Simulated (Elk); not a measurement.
## How Se absorbs and reflects light

Wanted: where Se starts to absorb, how strongly, and its refractive index.

Program: Elk 11.2.3 (patched build). Level of theory: DFT, PBE, all-electron APW+lo, Dirac cores, scalar-relativistic bands, independent-particle optical response without local fields. Results are calculated unless marked as measured.

## (1) Starting point

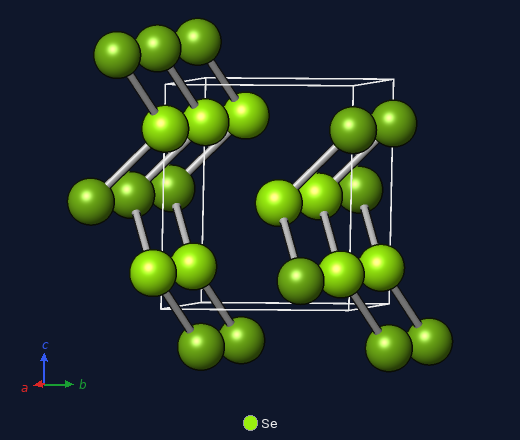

The starting structure, seen slightly off an axis (selenium green). 2×1×1 cells are drawn. Some periodic images of atoms are drawn too.

## (2) Ground state

The self-consistent density comes first; it also tells whether there is a gap, which decides the occupations and the need for a Drude term.

This step: DFT, PBE, all-electron APW+lo, Dirac cores, scalar-relativistic bands, ground state (Elk 11.2.3 (patched build)).

File elk.in:

```
tasks
  0
  120

xctype
  20

nempty
  8

lorbcnd
  .true.

rgkmax
  7.0

swidth
  0.0018375

maxscl
  100

epsengy
  1e-05

sppath
  './'

avec
  8.2300785262 0.0000000000 0.0000000000
  -4.1150392631 7.1274570788 0.0000000000
  0.0000000000 0.0000000000 9.3531049675

atoms
  1
  'Se.in'
  3
  0.7830000000 0.7830000000 0.5000000000   0.000 0.000 0.000
  0.0000000000 0.2170000000 0.8333333333   0.000 0.000 0.000
  0.2170000000 0.0000000000 0.1666666667   0.000 0.000 0.000

ngridk
  5 5 4

vkloff
  0.2500 0.5000 0.6250
```

The run is started by

```
$ OMP_NUM_THREADS=2 elk
```

Numbers of over 12 decimals in the logs are rounded to 6 here.

The program printed:

```text
┌─────────────────────────┐
│ Elk code version 11.2.3 │
└─────────────────────────┘

All units are atomic (Hartree, Bohr, etc.)

┌─────────────────────────────────────────────────┐
│ Ground-state run starting from atomic densities │
└─────────────────────────────────────────────────┘

Lattice vectors :
   8.230078526       0.000000000       0.000000000
  -4.115039263       7.127457079       0.000000000
   0.000000000       0.000000000       9.353104968

Reciprocal lattice vectors :
  0.7634417202      0.4407732827      -0.000000000
   0.000000000      0.8815465653       0.000000000
   0.000000000      -0.000000000      0.6717753440

Unit cell volume      :    548.6487550
Brillouin zone volume :   0.4521111388

Muffin-tin inner radius fraction :   0.1000000000E-01

Nuclei treated as point charges

Species : 1 (Se)
 parameters loaded from : Se.in
 name : selenium
 nuclear charge    :   -34.00000000
 electronic charge :    34.00000000
 atomic mass :    143935.2749
 muffin-tin radius :    2.170943407
 number of radial points in muffin-tin :    993
 inner part over the whole radius :   0.9953763315E-02
 number on inner part of muffin-tin    :    701
 approximate nuclear radius :   0.7785908700E-04
 number of mesh points to nuclear radius :    345
 atomic positions (lattice), magnetic fields (Cartesian) :
  1 :   0.00000000  0.00000000  0.00000000    0.00000000  0.00000000  0.00000000
  2 :   0.21700000  0.43400000  0.33333333    0.00000000  0.00000000  0.00000000
  3 :   0.43400000  0.21700000  0.66666667    0.00000000  0.00000000  0.00000000

Total number of atoms per unit cell :    3
Total muffin-tin volume :    128.5746560
 ratio of muffin-tin to unit cell volume :   0.2343478497

Spin treatment :
 spin-unpolarised

Number of Bravais lattice symmetries :   24
Number of crystal symmetries         :    6
Crystal has no inversion symmetry
Complex Hermitian eigensolver will be used

k-point grid :      5     5     4
k-point offset :   0.2500000000      0.5000000000      0.6250000000
k-point set is reduced with full crystal symmetry group
Total number of k-points :      100

Muffin-tin radius times maximum |G+k| :    7.000000000
 using average radius
Maximum |G+k| for APW functions       :    3.224404642
Maximum (1/2)|G+k|²                   :    5.198392648
Maximum |G| for potential and density :    12.00000000
Constant for pseudocharge density :    7
 order of it for each species :   14
 order of it for pair densities of each species (exact exchange by exxq0 0: 14) :   10
Radial integration step length :    1

G-vector grid sizes :     32    32    36
Number of G-vectors :    15995

Maximum angular momentum used for
 APW functions            :    8
 outer part of muffin-tin :    6
 inner part of muffin-tin :    2

Total nuclear charge    :   -102.0000000
Total core charge       :    54.00000000
Total valence charge    :    48.00000000
Total excess charge     :    0.000000000
Total electronic charge :    102.0000000

Effective Wigner radius, rₛ :    1.086930742

Number of empty states         :     24
Total number of valence states :     49
Total number of core states    :     54

Conduction state local-orbitals added automatically
Third-order local-orbitals added for an l without core states : F
Total number of local-orbitals :    192

Exchange-correlation functional :     20     0     0
 Perdew-Burke-Ernzerhof, Phys. Rev. Lett. 77, 3865 (1996)
 gradient requirement :    1
 generalised gradient approximation (GGA)

Smearing type :    3
 Fermi-Dirac
Smearing width :   0.1837500000E-02
Effective electronic temperature (K) :    580.2366081

Mixing type :    3
 Broyden mixing, J. Phys. A: Math. Gen. 17, L317 (1984)

Kohn-Sham potential initialised from atomic data

┌──────────────────────────────┐
│ Self-consistent loop started │
└──────────────────────────────┘

┌─────────────────┐
│ Loop number : 1 │
└─────────────────┘

Energies :
 Fermi                       :     0.79410346322414E-01
 sum of occupied eigenvalues :     -4235.4406957167
 electron kinetic            :      7464.9521612981
 core electron kinetic       :      6840.6701403634
 Coulomb                     :     -14492.312883822
 Coulomb potential           :     -11348.384276986
 nuclear-nuclear             :     -821.52305930873
 electron-nuclear            :     -16005.880969475
 Hartree                     :      2335.0911449618
 Madelung                    :     -8818.1207453292
 xc potential                :     -352.00858002923
 exchange                    :     -259.08894082840
 correlation                 :     -5.014894
 electron entropic           :    -0.24162689047615E-08
 total energy                :     -7291.4645574338

Density of states at Fermi energy :   0.4378319765E-04
 (states/Hartree/unit cell)

Estimated indirect band gap :   0.5218255814E-01
 from k-point 39 to k-point 44
Estimated direct band gap   :   0.5390603417E-01
 at k-point 44

Charges :
 core                        :    54.00000000
 valence                     :    48.00000000
 interstitial                :    6.806307587
 muffin-tins (core leakage)
  species : 1 (Se)
   atom 1                    :    31.73123080     (  0.2621031623E-03)
   atom 2                    :    31.73123080     (  0.2621031623E-03)
   atom 3                    :    31.73123080     (  0.2621031623E-03)
 total in muffin-tins        :    95.19369241
 total calculated charge     :    101.9988548
 total charge                :    102.0000000
 error                       :   0.1145223183E-02

┌─────────────────┐
│ Loop number : 2 │
└─────────────────┘

Energies :
 Fermi                       :     0.80216851537452E-01
 sum of occupied eigenvalues :     -4235.3608660413
 electron kinetic            :      7460.8715007135
 core electron kinetic       :      6838.2467859987
 Coulomb                     :     -14492.308856970
 Coulomb potential           :     -11348.366882840
 nuclear-nuclear             :     -821.52305930873
 electron-nuclear            :     -16005.889537989
 Hartree                     :      2335.1037403280
 Madelung                    :     -8818.1254155497
 xc potential                :     -347.86548391487
 exchange                    :     -259.08929301073
 correlation                 :     -5.014887
 electron entropic           :    -0.24208076678350E-08
 total energy                :     -7295.5415365863

Density of states at Fermi energy :   0.4387462834E-04
 (states/Hartree/unit cell)

Estimated indirect band gap :   0.5217089704E-01
 from k-point 39 to k-point 44
Estimated direct band gap   :   0.5389345680E-01
 at k-point 44

Charges :
 core                        :    54.00000000
 valence                     :    48.00000000
 interstitial                :    6.804946756
 muffin-tins (core leakage)
  species : 1 (Se)
   atom 1                    :    31.73168441     (  0.2620779067E-03)
   atom 2                    :    31.73168441     (  0.2620779067E-03)
   atom 3                    :    31.73168441     (  0.2620779067E-03)
 total in muffin-tins        :    95.19505324
 total calculated charge     :    101.9988548
 total charge                :    102.0000000
 error                       :   0.1145191512E-02

RMS change in Kohn-Sham potential (target) :   0.1588064474     (  0.1000000000E-05)
Absolute change in total energy (target)   :    4.076979152     (  0.1000000000E-04)

[... 12 loops left out ...]

┌──────────────────┐
│ Loop number : 15 │
└──────────────────┘

Energies :
 Fermi                       :     0.175940
 sum of occupied eigenvalues :     -4225.4893118273
 electron kinetic            :      7465.1902991010
 core electron kinetic       :      6839.8665119306
 Coulomb                     :     -14491.764321170
 Coulomb potential           :     -11346.948892810
 nuclear-nuclear             :     -821.52305930873
 electron-nuclear            :     -16006.126942829
 Hartree                     :      2335.8856809672
 Madelung                    :     -8818.2898747650
 xc potential                :     -343.73071811814
 exchange                    :     -259.10627634388
 correlation                 :     -5.014237
 electron entropic           :    -0.27054776623413E-08
 total energy                :     -7290.6945350574

Density of states at Fermi energy :   0.4959830594E-04
 (states/Hartree/unit cell)

Estimated indirect band gap :   0.5154023564E-01
 from k-point 39 to k-point 44
Estimated direct band gap   :   0.5320903613E-01
 at k-point 44

Charges :
 core                        :    54.00000000
 valence                     :    48.00000000
 interstitial                :    6.694361499
 muffin-tins (core leakage)
  species : 1 (Se)
   atom 1                    :    31.76854617     (  0.2602776057E-03)
   atom 2                    :    31.76854617     (  0.2602776057E-03)
   atom 3                    :    31.76854617     (  0.2602776057E-03)
 total in muffin-tins        :    95.30563850
 total calculated charge     :    101.9988598
 total charge                :    102.0000000
 error                       :   0.1140170218E-02

RMS change in Kohn-Sham potential (target) :   0.5141253794E-08 (  0.1000000000E-05)
Absolute change in total energy (target)   :   0.5928519386E-05 (  0.1000000000E-04)

Convergence targets achieved

┌──────────────────┐
│ Loop number : 16 │
└──────────────────┘

Energies :
 Fermi                       :     0.175940
 sum of occupied eigenvalues :     -4225.4893120276
 electron kinetic            :      7465.1902989127
 core electron kinetic       :      6839.8665118387
 Coulomb                     :     -14491.764321128
 Coulomb potential           :     -11346.948892786
 nuclear-nuclear             :     -821.52305930873
 electron-nuclear            :     -16006.126942785
 Hartree                     :      2335.8856809657
 Madelung                    :     -8818.2898747345
 xc potential                :     -343.73071815422
 exchange                    :     -259.10627634429
 correlation                 :     -5.014237
 electron entropic           :    -0.27054776928772E-08
 total energy                :     -7290.6945352035

Density of states at Fermi energy :   0.4959830661E-04
 (states/Hartree/unit cell)

Estimated indirect band gap :   0.5154023554E-01
 from k-point 39 to k-point 44
Estimated direct band gap   :   0.5320903619E-01
 at k-point 44

Charges :
 core                        :    54.00000000
 valence                     :    48.00000000
 interstitial                :    6.694361503
 muffin-tins (core leakage)
  species : 1 (Se)
   atom 1                    :    31.76854617     (  0.2602776051E-03)
   atom 2                    :    31.76854617     (  0.2602776051E-03)
   atom 3                    :    31.76854617     (  0.2602776051E-03)
 total in muffin-tins        :    95.30563850
 total calculated charge     :    101.9988598
 total charge                :    102.0000000
 error                       :   0.1140170216E-02

┌──────────────────────────────┐
│ Self-consistent loop stopped │
└──────────────────────────────┘

Warning : core states of species 1 leak from the muffin-tin :   0.2602776051E-03

Wrote STATE.OUT
```

Run time: 2.3 min. Hardware: 2 threads of Arm Neoverse V2, shared host; peak memory 0.13 GiB; 4.6 min of CPU time.

Numbers from this step:

```
total energy           : -7291 Ha
Fermi energy           : 4.788 eV
DOS at the Fermi level : 1.82e-6 states/eV/cell
gap on the k-mesh      : 1.402 eV
direct gap on the mesh : 1.448 eV
```

There is a gap, 1.40 eV on this mesh (points off the mesh can give less), so no carriers' term is needed.

## (3) Independent particles

With the density converged, the vertical transitions are summed over the zone.

This step: DFT, PBE, all-electron APW+lo, Dirac cores, scalar-relativistic bands, independent-particle optical response without local fields (Elk 11.2.3 (patched build)).

Edit elk.in of step 2 so:

```diff
@@ -1,4 +1,7 @@
 tasks
-  0
-  120
+  121
+
+optcomp
+  1 1
+  3 3
 
@@ -17,9 +20,7 @@
 swidth
-  0.0018375
+  0.0110248
 
-maxscl
-  100
-
-epsengy
-  1e-05
+wplot
+  400 100 0
+  0.0 0.73499
```

The run is started by

```
$ OMP_NUM_THREADS=2 elk
```

The program printed:

```text
┌─────────────────────────────────┐
│ Elk code version 11.2.3 started │
└─────────────────────────────────┘

Info(readinput): the functional depends on the density's gradient
 muffin-tin radial points multiplied by    2.00000
 (not where nrmtscf is given)

┌────────────────────┐
│ Current task : 121 │
└────────────────────┘
Info(checkmt): changed muffin-tin radius of species 1 (Se) from   2.4000 to   2.1709

Info(findsymcrys): atomic basis shift (lattice) :
  0.2170000000      0.2170000000      0.5000000000
See GEOMETRY.OUT for new atomic positions

Info(dielectric):
 dielectric tensor written to EPSILON_ij.OUT
 optical conductivity written to SIGMA_ij.OUT
 for components
  i = 1, j = 1
  i = 3, j = 3

┌──────────────────┐
│ Elk code stopped │
└──────────────────┘
```

It took 0.98 s on 2 threads; peak memory 0.04 GiB.

This step gave:

```
electronic dielectric constant ε∞, mean over x, y and z (by symmetry where fewer were run) : 10.91
```

Sum at mesh points, not converged in k; values under the direct gap are tails of Lorentzian lines. Im ε against photon energy; read off at these points:

```
photon energy (eV)  E ∥ x  E ∥ z
               0.0      0      0
               1.0  0.980   1.35
               2.0   4.44   7.42
               3.0   9.08   21.9
               3.2   9.20   22.7
               4.0   7.21   14.0
               5.0   4.45   6.04
               6.0   3.63   4.97
               7.0   4.42   7.39
               8.0   5.23   5.44
               9.0   4.89   3.25
              10.0   3.79   1.74
              11.0   3.63   1.51
              12.0   2.52   1.11
              13.0   1.57  0.908
              14.0   1.11  0.694
              15.0  0.905  0.572
              16.0  0.721  0.530
              17.0  0.588  0.469
              18.0  0.481  0.402
              19.0  0.367  0.287
```

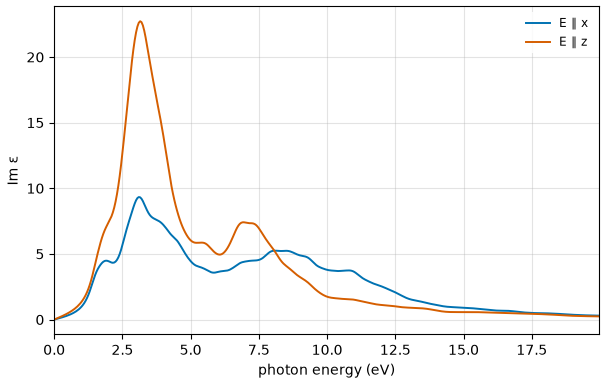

Im ε, plotted against photon energy.

Sum at mesh points, not converged in k. The reflectivity at normal incidence by photon energy; read off at these points:

```
photon energy (eV)  E ∥ x (%)  E ∥ z (%)
               0.0       25.5       33.8
               1.0       27.6       36.0
               2.0       28.5       40.0
               3.0       34.6       50.2
               4.0       31.3       53.6
               5.0       23.9       40.1
               6.0       18.6       30.0
               7.0       21.9       37.7
               8.0       26.0       47.4
               9.0       29.6       50.5
               9.5       31.6       54.1
               9.8       30.3       54.8
              10.0       29.7       53.5
              11.0       34.3       45.8
              12.0       37.6       44.7
              12.9       42.2       41.9
              13.0       41.9       41.3
              14.0       40.3       43.2
              15.0       34.7       34.2
              16.0       34.2       29.8
              17.0       33.1       27.0
              18.0       28.2       25.7
              19.0       27.2       23.7
```

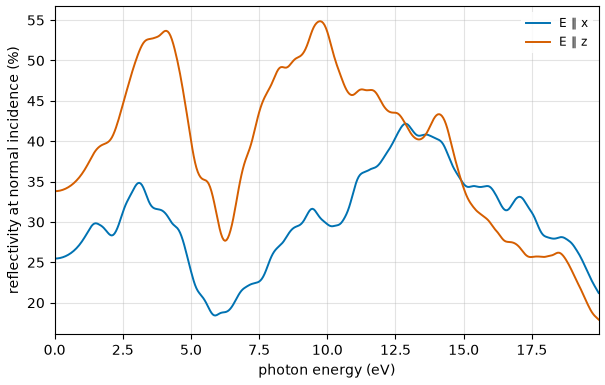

Reflectivity at normal incidence, plotted against photon energy.

Sum at mesh points, not converged in k; values under the direct gap are tails of Lorentzian lines. The loss function −Im 1/ε at q → 0 by energy loss; read off at these points:

```
energy loss (eV)    E ∥ x    E ∥ z
               0        0        0
               1  0.00926  0.00531
               2   0.0429   0.0209
               3   0.0646   0.0347
               4    0.122   0.0671
               5    0.205    0.156
               6    0.192    0.201
               7    0.171    0.135
               8    0.171    0.143
               9    0.204    0.178
              10    0.261    0.236
              11    0.255    0.351
              12    0.310    0.465
              13    0.389    0.633
              14    0.545    0.764
              15    0.795     1.32
              16     1.02     1.63
              17     1.32     2.00
              18     1.90     2.43
              19     2.64     3.46
```

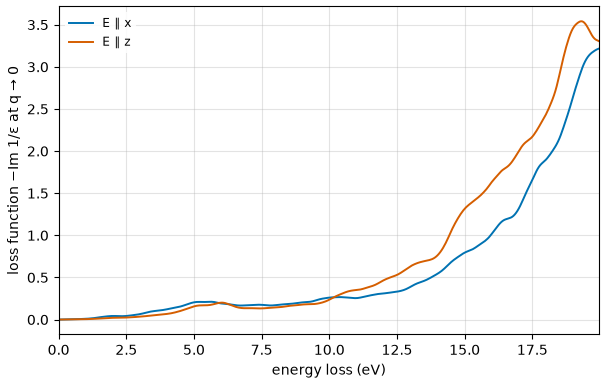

Loss function −Im 1/ε at q → 0 against energy loss.

Optical constants at common wavelengths, from n + ik = √ε:

```
wavelength (nm)   n x    k x  R (%) x   1/α x   n z    k z  R (%) z   1/α z
           1550  3.14  0.099     26.7  1.2 µm  3.91  0.116     35.1  1.1 µm
           1064  3.27  0.227     28.5  372 nm  4.07  0.235     36.8  360 nm
            800  3.30  0.551     29.8  116 nm  4.26  0.547     39.0  116 nm
            633  3.12  0.716     28.6   70 nm  4.25  0.855     39.9   59 nm
            532  3.19  0.729     29.5   58 nm  4.46  1.113     42.5   38 nm
            405  3.05  1.521     34.8   21 nm  4.22  2.655     50.8   12 nm
            193  1.91  0.991     19.2   16 nm  1.91  1.498     28.7   10 nm
```

Below the direct gap, k and the depth come from the tails of the Lorentzian lines, not from transitions.

Rows near the edge hang on the gap, which this functional as a rule makes too small, and phonon-assisted absorption is left out.

## (4) Results

| Item | Value |
| --- | --- |
| electronic dielectric constant ε∞, mean over x, y and z (by symmetry where fewer were run) (independent particles) | 10.9 |

**Reading.** At this level (PBE, independent particles) Se has a mean ε∞ = 10.9 and n = 3.14 at 1550 nm (E ∥ x). On the mesh the gap is 1.40 eV and the least direct gap 1.45 eV. The static values by axis are 9.23 (x), 14.28 (z). Excitons and phonon-assisted transitions are missing, and so are local fields; PBE gaps are as a rule too small, which pulls the onset down and ε∞ up. The mesh misses the corner K of the hexagonal zone, so gaps read from it can be too wide where band edges lie there. The sum runs over mesh points 0.33 Å⁻¹ apart with no interpolation, so peaks are partly noise of the mesh, and static values can be far off. The mesh is shifted off Γ, so gaps read from it can miss the band edges. Besides steps told in other documents, this task had 1 step that the program refused or didn't finish; those not told in a step above aren't shown.

[Machine, clock and banner lines and Python warnings are left out of the logs.]

[Logs are printed without paths, hosts, clocks, repeated set-up lines and the standing remarks that a program may print on its own settings, such as how far it seeks lower states.]

[Hosts, paths, dates, database ids (printed as entryN), source tags and the programs' standing remarks are cut or masked in the printed files.]
